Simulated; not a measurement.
# AlN (P6_3mc): C_N, q = −1, part 2 of 2

One charge state (−1) of a substitutional impurity in AlN (P6_3mc), run in a cell of 72 host atoms with 1 N taken out and 1 C put in.

Plane-wave PAW DFT, r2SCAN and PBEsol; relaxation and single points of a defect supercell at fixed charge in a uniform background.

So far: The starting structure; Relaxing the atoms, r2SCAN.

**2. Relaxing the atoms, r2SCAN (continued)**

Level of this step: plane-wave PAW DFT, r2SCAN; relaxation of all atoms of a defect supercell at fixed charge in a uniform background.

Step by step:

| step | energy less that of the first step (eV) | largest force component (eV/Å) |
| --- | --- | --- |
| 1 | 0.0000 | 1.9843 |
| 2 | -1.6222 | 0.8918 |
| 3 | -2.2558 | 0.0543 |
| 4 | -2.2557 | 0.0444 |
| 5 | -2.2559 | 0.0540 |
| 6 | -2.2557 | 0.0444 |
| 7 | -2.2572 | 0.0110 |

Relaxation steps 4, 6 were tried and not accepted.

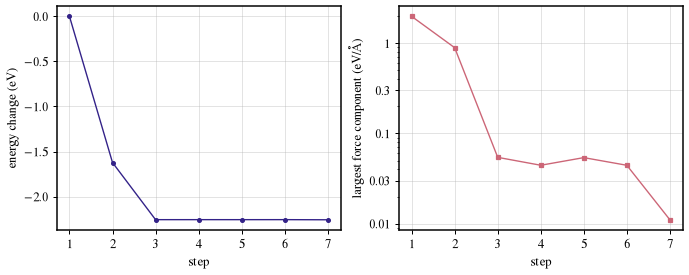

Energy and largest force along the relaxation.

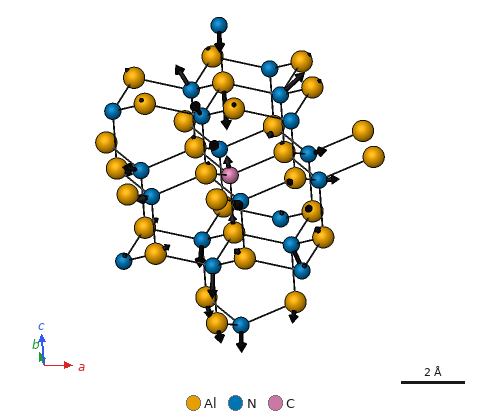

Displacements in the relaxation from the typed sites near the centre, exaggerated, the mean shift taken out; the longest in the cell stands for 0.07 Å.

The atoms that moved most (Å, from the sites as typed, ahead of the random displacement, the mean shift of all atoms taken out):

| atom | dx | dy | dz | length |
| --- | --- | --- | --- | --- |
| Al37 | 0.000 | 0.000 | -0.066 | 0.066 |
| N64 | 0.030 | 0.015 | 0.028 | 0.044 |
| N32 | 0.004 | -0.033 | 0.028 | 0.044 |
| N28 | 0.002 | -0.014 | -0.040 | 0.043 |
| N60 | 0.013 | 0.004 | -0.040 | 0.042 |
| N40 | -0.026 | 0.014 | 0.029 | 0.041 |
| N36 | -0.009 | 0.005 | -0.039 | 0.040 |
| N39 | -0.003 | 0.002 | -0.037 | 0.037 |

The largest force component ends at 0.0110 eV/Å, within the tolerance of 0.02 eV/Å. The energy fell by 2.26 eV, counted from the randomly displaced start.

Neighbours of C35 at the end:

| atom | distance (Å) |
| --- | --- |
| Al34 | 1.881 |
| Al26 | 1.884 |
| Al58 | 1.884 |
| Al33 | 1.905 |
| Al37 | 2.991 |
| N40 | 3.089 |
| N32 | 3.094 |
| N64 | 3.094 |
| N36 | 3.122 |
| N60 | 3.127 |
| N28 | 3.128 |
| N3 | 3.129 |
| N43 | 3.130 |
| N67 | 3.130 |
| N11 | 3.131 |
| N59 | 3.131 |

**3. Levels and charges at this geometry**

The relaxed structure is kept and the sampling changed to a 2×2×2 shifted mesh. This run also reports how far each state near the gap is spread.

The sampling is now a 2×2×2 shifted mesh.

Input file qm1.point/input.yaml:

```yaml
crystal:
  checkpoint: "../qm1.relax.run"
  host: checkpoint
total_charge: -1
basis:
  ecutwfc: 500
  xc_grid: 2
hamiltonian:
  xc: r2scan
kpoints:
  mp_grid: { grid: [2, 2, 2], shift: [0.5, 0.5, 0.5] }
scf:
  occupations: { method: fermi_dirac, width: 0.01 }
  max_iter: 100
output:
  forces: true
  eigenvalues: true
  charged_corrections:
    epsilon: [4.48, 4.48, 4.71]
    static_epsilon: [8.13, 8.13, 9.66]
    defect_position: [0.555556, 0.444444, 0.440398]
  eigenstates: { localisation: true }
  populations: true
  band_densities: [{ bands: [v1, v1] }, { bands: [c1, c1] }]
  write_density: true
  write_potential: true
  volumetric_format: npy
  elf: true
checkpoint:
  read: "../qm1.relax.run"
  write: "../qm1.point.run"
  compress: false
  write_wavefunctions: false
  write_every: 100000
```

Run with:

```
$ dft run input.yaml --threads 4 --pin off --max-ram 7536MiB --backend cpu --events-out ev --progress --plain --runs-dir out
```

Numbers of over 12 decimals in the logs are rounded to 6 here.

Output:

```text
[...]
crystal.checkpoint: the structure is that of <dir>, a `relax` run, at its step 7: its result, under r2scan at a charge of -1 e; 72 atoms read, 0 with a starting moment; crystal.structure_sha256 for this input is
[...]
Crystal: 72 atoms, lattice volume = 749.039 Å³
Basis set: ecut = 500 eV, 18913 PW (Γ), exchange–correlation on 144×144×150 points (8 copies of the dense FFT grid, shifted against one another)
Bands: 216, of which v1, the nominal top of the filled ones, is band 144 counted from 1 (143 counted from 0)
Symmetry: 1 space group operations
[...]
k-points: 4 of 8 (time reversal used)
[...]
Stability of the state it starts from, as read at its close in the unpolarized treatment: not read negative (Ritz values of 1 − χ₀K, real part plus size of imaginary part, from 0.95 to 1.6, by its mixing steps under no symmetry)
[...]
SCF iter   6: F=-33279.300551 eV  HF=-33279.300551 eV  |F-HF|=1.37e-8  |Δ(HF+E_count)|=   3.37e-8  Δρ=2.45e-6  dr2=3.35e-8  dr2_τ=4.79e-9  ethr=3.47e-11  ⟨swp⟩=8.8  Hψ=5242  notcnv=0
SCF 1 converged in 6 iterations: F = -33279.300551 eV  dr2 = 3.35e-8
[...]
SCF converged after 6 iterations
Free energy (F): -33279.300551 eV
[...]
Internal energy: -33279.300551 eV  (E = F + TS)
E sigma→0 (E₀):  -33279.300551 eV
Fermi energy:    10.138052 eV
[...]
--- Forces (eV/Å), atoms counted from 1 ---
  atom   1  Al     0.02560737    -0.01432871    -0.02199979
  atom   2  Al    -0.03314075     0.01772178    -0.01892401
  [... 23 atoms left out ...]
  atom  26  Al    -0.03346604     0.02900913    -0.01702918
  [... 1 atom left out ...]
  atom  28  N     -0.03857208     0.02144042     0.02142401
  [... 4 atoms left out ...]
  atom  33  Al     0.03150403    -0.01132499    -0.01588003
  atom  34  Al    -0.01412334     0.00853359    -0.01962221
  atom  35  C      0.04617864    -0.02523071     0.02522923
  atom  36  N     -0.04297750     0.01957604     0.00969993
  atom  37  Al     0.03089859    -0.01577631    -0.02056179
  [... 2 atoms left out ...]
  atom  40  N     -0.04604732     0.02959573     0.01875121
  [... 17 atoms left out ...]
  atom  58  Al    -0.03795484     0.01603298    -0.02234551
  [... 1 atom left out ...]
  atom  60  N     -0.04019927     0.02918801     0.01877967
  [... 12 atoms left out ...]
  max |Σ_I F_I| component: 6.23e-2 eV/Å
[...]
F Makov-Payne    = n/a  (the rows are of the electrons' constant alone; dft place-levels tells what screens the charge)
[...]
--- Band table (eV) ---
[...]
[... further k-points left out ...]
--- Löwdin populations: 72 sites ---
  site symbol       q [e]
     0     Al      1.8541
     1     Al      1.8512
  [... 23 atoms left out ...]
    25     Al      1.9151
  [... 1 atom left out ...]
    27      N      6.0854
  [... 4 atoms left out ...]
    32     Al      1.9185
    33     Al      1.9151
    34      C      5.3417
    35      N      6.0853
    36     Al      1.8481
  [... 2 atoms left out ...]
    39      N      6.0904
  [... 17 atoms left out ...]
    57     Al      1.9151
  [... 1 atom left out ...]
    59      N      6.0854
  [... 12 atoms left out ...]
  spilling = 0.008889 (of n_electrons = 288.000000)
--- Band densities, each state counted as filled ---
  window                                       electrons  max residual (eV)  cut levels
  bands: [v1, v1]                               2.000000             1.4e-9           0
  bands: [c1, c1]                               2.000000             9.4e-5           0
```

The job ended after 76 s (4 threads of Arm Neoverse V1, shared host; peak memory 3.9 GiB; 5 min of CPU time).

In the SCF lines HF is the Harris–Foulkes energy and dr2 the Hartree energy of the density residual, in eV; the loop may stop once dr2 is under the threshold and the program's other checks hold. Hψ counts applications of the Hamiltonian.

Under r2SCAN at a 2×2×2 shifted mesh the largest force component on this structure is 0.06 eV/Å.

From eigenstates.tsv, first k-point; energies on the run's zero. The participation number counts the atoms that a state is spread over, of 72; bands count from 0.

| spin | band | energy (eV) | occupation | participation | largest share on | share |
| --- | --- | --- | --- | --- | --- | --- |
| both | 138 | 6.472 | 2.00 | 28.7 | N39 | 0.12 |
| both | 139 | 6.506 | 2.00 | 38.1 | N12 | 0.04 |
| both | 140 | 6.601 | 2.00 | 42.4 | N67 | 0.04 |
| both | 141 | 7.496 | 2.00 | 4.2 | C35 | 0.47 |
| both | 142 | 7.647 | 2.00 | 4.4 | C35 | 0.45 |
| both | 143 | 7.696 | 2.00 | 4.6 | C35 | 0.44 |
| both | 144 | 12.839 | 0.00 | 68.0 | Al53 | 0.02 |
| both | 145 | 12.856 | 0.00 | 68.2 | Al30 | 0.02 |
| both | 146 | 13.070 | 0.00 | 66.9 | N4 | 0.02 |
| both | 147 | 13.109 | 0.00 | 66.8 | Al6 | 0.02 |
| both | 148 | 13.150 | 0.00 | 65.9 | Al41 | 0.03 |

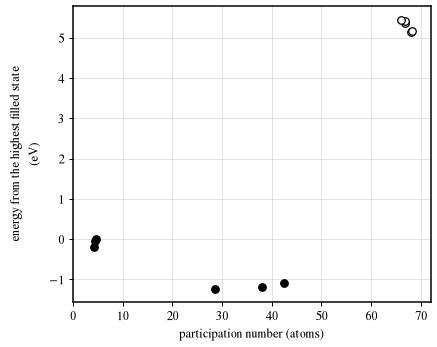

States next to the filling edge at the first k-point: energy against spread. Filled marks are occupied, open marks empty.

Under r2SCAN at the first k-point of a 2×2×2 shifted mesh, the highest filled state is spread over 5 of 72 atoms, and the lowest empty one, 5.14 eV above it, is spread over 68 of 72 atoms.

Valence electrons by atom (Löwdin), nearest atoms first, with the excess over far atoms of the same element, which can also hold differences between inequivalent host sites (the log counts sites from 0):

| atom | distance from the centre (Å) | electrons | excess |
| --- | --- | --- | --- |
| C35 | 0.03 | 5.342 | - |
| Al33 | 1.88 | 1.918 | 0.062 |
| Al26 | 1.89 | 1.915 | 0.059 |
| Al58 | 1.89 | 1.915 | 0.059 |
| Al34 | 1.89 | 1.915 | 0.059 |
| Al37 | 3.02 | 1.848 | -0.008 |
| N36 | 3.10 | 6.085 | -0.003 |
| N60 | 3.11 | 6.085 | -0.003 |

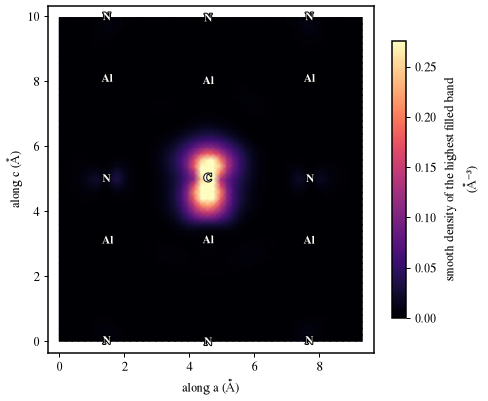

Smooth density of the highest filled band in the ac plane at fractional y = 0.444, through the centre, with atoms of Al and N and C within 0.45 Å of it.

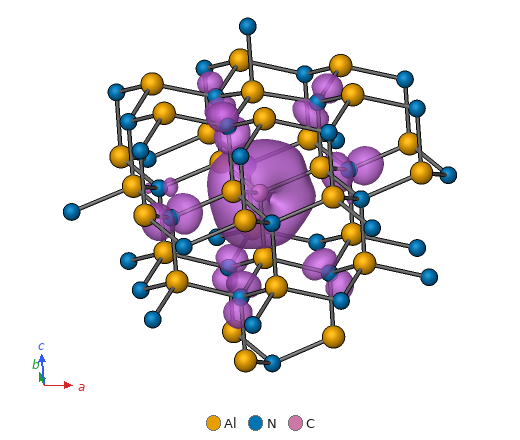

Surface of smooth density of the highest filled band = 0.019 Å⁻³, which holds about 70 % of the integral of its size. Atoms within 5.5 Å of the centre are drawn.

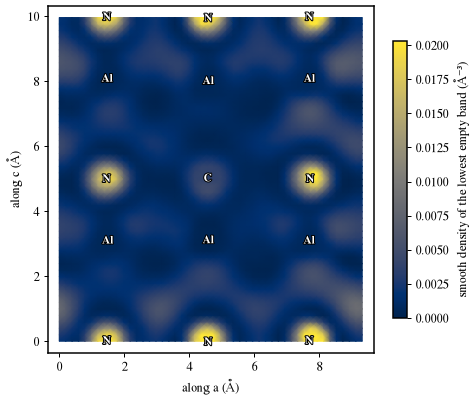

Smooth density of the lowest empty band in the ac plane at fractional y = 0.444, through the centre, with atoms of Al and N and C within 0.45 Å of it.

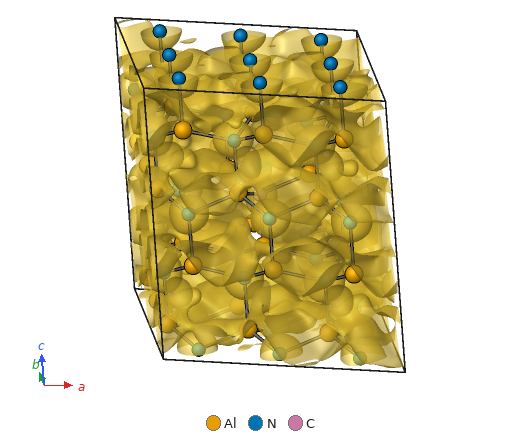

Surface of smooth density of the lowest empty band = 0.0024 Å⁻³, which holds about 70 % of the integral of its size.

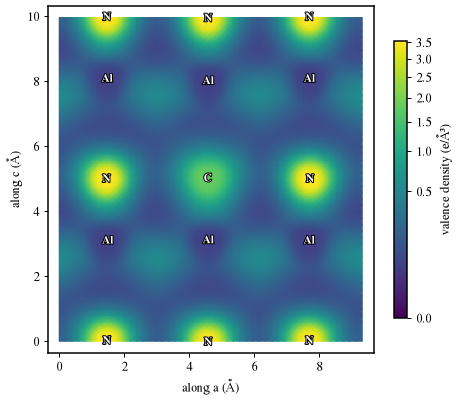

Valence density in the ac plane at fractional y = 0.444, through the centre, with atoms of Al and N and C within 0.45 Å of it. It is the smooth field of the valence electrons, not physical close to the nuclei. The colour scale is stretched toward low values.

**4. Single point, PBEsol**

PBEsol on the same structure is run to see how far the result rests on the functional, though not on the errors that semilocal functionals share; the sampling changes too, to one point at (¼, ¼, ¼), so differences hold both changes.

The sampling is now one point at (¼, ¼, ¼).

Input file qm1.pbesol/input.yaml:

```yaml
crystal:
  checkpoint: "../qm1.relax.run"
  host: checkpoint
total_charge: -1
basis:
  ecutwfc: 420
  xc_grid: 2
hamiltonian:
  xc: pbesol
kpoints:
  mp_grid: { grid: [1, 1, 1], shift: [0.25, 0.25, 0.25] }
scf:
  occupations: { method: fermi_dirac, width: 0.01 }
  max_iter: 100
output:
  forces: true
  eigenvalues: true
  charged_corrections:
    epsilon: [4.48, 4.48, 4.71]
    static_epsilon: [8.13, 8.13, 9.66]
    defect_position: [0.555556, 0.444444, 0.440398]
checkpoint:
  write: "../qm1.pbesol.run"
  compress: false
  write_wavefunctions: false
  write_every: 100000
```

Output:

```text
[...]
Crystal: 72 atoms, lattice volume = 749.039 Å³
Basis set: ecut = 420 eV, 14685 PW (Γ), exchange–correlation on 128×128×144 points (8 copies of the dense FFT grid, shifted against one another)
Bands: 216, of which v1, the nominal top of the filled ones, is band 144 counted from 1 (143 counted from 0)
Symmetry: 1 space group operations
[...]
k-points: 1
[...]
SCF iter   1: F=—  HF=-32471.547994 eV  |F-HF|=—  |Δ(HF+E_count)|=         —  Δρ=1.58e-2  dr2=2.00e0  ethr=1.77e-3  ⟨swp⟩=6.0  Hψ=990  notcnv=0  defer=31
[...]
SCF iter   3: F=—  HF=-32470.954811 eV  |F-HF|=—  |Δ(HF+E_count)|=   4.64e-3  Δρ=1.36e-3  dr2=1.18e-2  ethr=1.42e-5  ⟨swp⟩=2.0  Hψ=269  notcnv=0  defer=14
[...]
Internal energy: -32470.951614 eV  (E = F + TS)
E sigma→0 (E₀):  -32470.951614 eV
Fermi energy:    9.964455 eV
[...]
--- Forces (eV/Å), atoms counted from 1 ---
  atom   1  Al    -0.00213184     0.00909552     0.00444279
  atom   2  Al     0.01203636    -0.00020373    -0.01305772
  [... 23 atoms left out ...]
  atom  26  Al     0.00256988    -0.05055788     0.01944189
  [... 1 atom left out ...]
  atom  28  N      0.00628571     0.01613251     0.00836292
  [... 4 atoms left out ...]
  atom  33  Al     0.00346274     0.00464081    -0.04287156
  atom  34  Al    -0.04119710     0.02406400     0.01182297
  atom  35  C     -0.00737516     0.00508122    -0.00088358
  atom  36  N      0.02042405    -0.01388745     0.00383463
  atom  37  Al     0.00015469     0.00199468    -0.01918238
  [... 2 atoms left out ...]
  atom  40  N      0.01354618    -0.00818913    -0.01049741
  [... 17 atoms left out ...]
  atom  58  Al     0.04814401     0.02589668     0.01420308
  [... 1 atom left out ...]
  atom  60  N     -0.01360102    -0.01015420     0.00601928
  [... 12 atoms left out ...]
  max |Σ_I F_I| component: 1.65e-4 eV/Å
[...]
--- Band table (eV) ---
[...]
[key lines of the parts left out:]
SCF converged after 8 iterations
Free energy (F): -32470.951614 eV
```

It took 10 s on 4 threads; peak memory 1.2 GiB.

Under PBEsol at one point at (¼, ¼, ¼) the largest force component on this structure is 0.05 eV/Å. Filled and empty levels lie 4.48 eV apart, against 5.16 eV under r2SCAN at the same k-points.

From the caveats of place-levels on the r2SCAN run of this state at a 2×2×2 shifted mesh, each cut to its opening words:

- charge −1: it parts from the run at its places by a charge that spreads by about 1.9 Å along one vector (1.7 Å or more is wide), by its potential at epsilon [4.48, 4.48, [...]

**5. Summary of results**

```json
{
 "charge": "−1",
 "total moment": "none, the run has no spin polarisation",
 "energy gained in the first finished relaxation of this state as set up": "2.26 eV, from the randomly displaced start",
 "largest displacement from the ideal sites (r2SCAN)": "0.07 Å",
 "neighbours of C35 (r2SCAN)": "Al 1.88, Al 1.88, Al 1.88, Al 1.90, Al 2.99, N 3.09, N 3.09, N 3.09, N 3.12, N 3.13, N 3.13, N 3.13, N 3.13, N 3.13 Å",
 "move of C35 off its site": "0.02 Å",
 "highest filled state at the first k-point": "spread over 5 of 72 atoms",
 "lowest empty state at the first k-point": "5.14 eV above it, spread over 68 of 72 atoms"
}
```

What this shows: At charge −1 the cell relaxes by 2.26 eV from its start (a figure that depends in part on that start) in its first finished relaxation; after the last one (r2SCAN) atoms stand up to 0.07 Å from the ideal sites; at the first k-point the highest filled state is spread over 5 of 72 atoms and the lowest empty one lies 5.14 eV above it. place-levels (r2SCAN) holds charge −1 at 0 μB, and puts (0/−1) at 1.22 eV above the valence top, with a gap of 4.88 eV. The energy fell by 2.257 eV from the randomly displaced start; against the sites as typed, Al37 ends farthest off, by 0.07 Å, once the mean shift is taken out. Against a neutral run at the same places, place-levels reads the difference in charge as wide (1.88 Å where it is widest against the cell, wide from 1.72 Å); the carrier so read can be that of either run. Keep in mind: r2SCAN makes the gap too small and tends to spread out bound carriers.

[Logs are printed without paths, hosts, clocks, repeated set-up lines and the standing remarks that a program may print on its own settings, such as how far it seeks lower states.]

[Hosts, paths, dates, database ids (printed as entryN), source tags and the programs' standing remarks are cut or masked in the printed files.]

[A defect's name tells the site on which it was built; relaxed atoms can leave that site.]

[For some hosts the program warned that the k-mesh of the response run may be too coarse for force constants and the static dielectric constant; such warnings are not shown here.]
